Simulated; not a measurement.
Run report: SiHS2 (charge −1), single-point calculation

- system: SiHS2, charge −1
- method: RKS B3LYP-D4/def2-TZVPPD

The geometry comes from this level: PBE0-D4/def2-TZVPD.

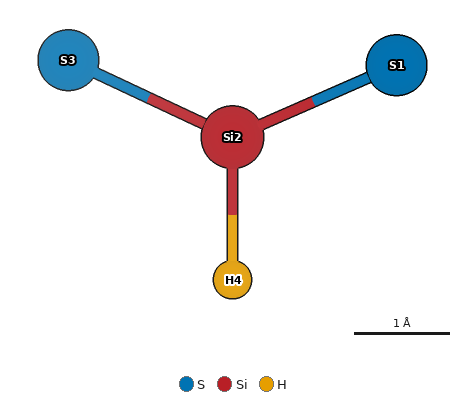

**Figure 1.** The input geometry (ball-and-stick view, seen at a tilt; atoms are numbered from 1 in the order of the input). Bond lengths as drawn: H–Si 1.50 Å and S–Si 1.99 Å.

### Input
```yaml
crystal:
  periodic: [false, false, false]
  atoms:
    - {symbol: S, position_ang: [-1.814824, -0.808964, 0.051928]}
    - {symbol: Si, position_ang: [0.000189, 0.015086, -0.007504]}
    - {symbol: S, position_ang: [1.797554, -0.565840, 0.631922]}
    - {symbol: H, position_ang: [0.017081, 1.359718, -0.676346]}
basis:
  gaussian: {orbitals: "def2-TZVPPD.json"}
total_charge: -1
hamiltonian: {xc: {name: B3LYP}, dispersion: d4}
```

Command:
```bash
dft run in.yaml --threads 2 --pin off --events-out ev --progress --plain --max-ram 4352MiB
```

### The program's output
```
Functional definition: B3LYP
  name "B3LYP"
  cite "Stephens, Devlin, Chabalowski & Frisch, J. Phys. Chem. 98, 11623 (1994) doi:10.1021/j100096a001"
  cite "Becke, Phys. Rev. A 38, 3098 (1988) doi:10.1103/PhysRevA.38.3098"
  cite "Lee, Yang & Parr, Phys. Rev. B 37, 785 (1988) doi:10.1103/PhysRevB.37.785"
  cite "Vosko, Wilk & Nusair, Can. J. Phys. 58, 1200 (1980) doi:10.1139/p80-159"
  parameter a0 = 0.2
  parameter ax = 0.72
  parameter ac = 0.81
  exchange = (1 - a0 - ax)*slater_x + ax*b88_x + a0*exact_x
  correlation = (1 - ac)*vwn_rpa_c + ac*lyp_c
1062 factors; their error is unknown
mean field evaluation 1: about -29570.2310 eV, gradient 1.4e1 eV
mean field evaluation 2: about -29569.5055 eV, gradient 2.2e1 eV
mean field evaluation 4: about -29570.8123 eV, gradient 8.9e-1 eV
mean field evaluation 8: about -29570.8662 eV, gradient 1.5e-1 eV
mean field evaluation 16: about -29570.8663 eV, gradient 2.4e-5 eV
mean field -29570.86625098 eV, -1086.7092908706 hartree, gradient 1.2e-5 eV, S^2 0.000000; 0 other end points of the search recorded, 0 dependent functions left out
reference -29570.86648787 eV, -1086.7092995761 hartree; 24, 24 occupied and 143, 143 virtual orbitals, 1062 factors
Total energy: -29571.10715004 eV, -1086.7181437477 hartree
```

### Summary

| quantity | value |
| --- | --- |
| outcome | converged |
| total energy | −29571.1072 eV |
| mean-field energy | −29570.8665 eV |
| dispersion energy | −0.2407 eV |
| SCF solution under orbital rotations | stable |
| hardware | 2 threads of Arm Neoverse V1, 23 GiB of memory available, shared host |
| wall time | 2.7 s (CPU time 5.1 s) |
| peak memory | 0.37 GiB |
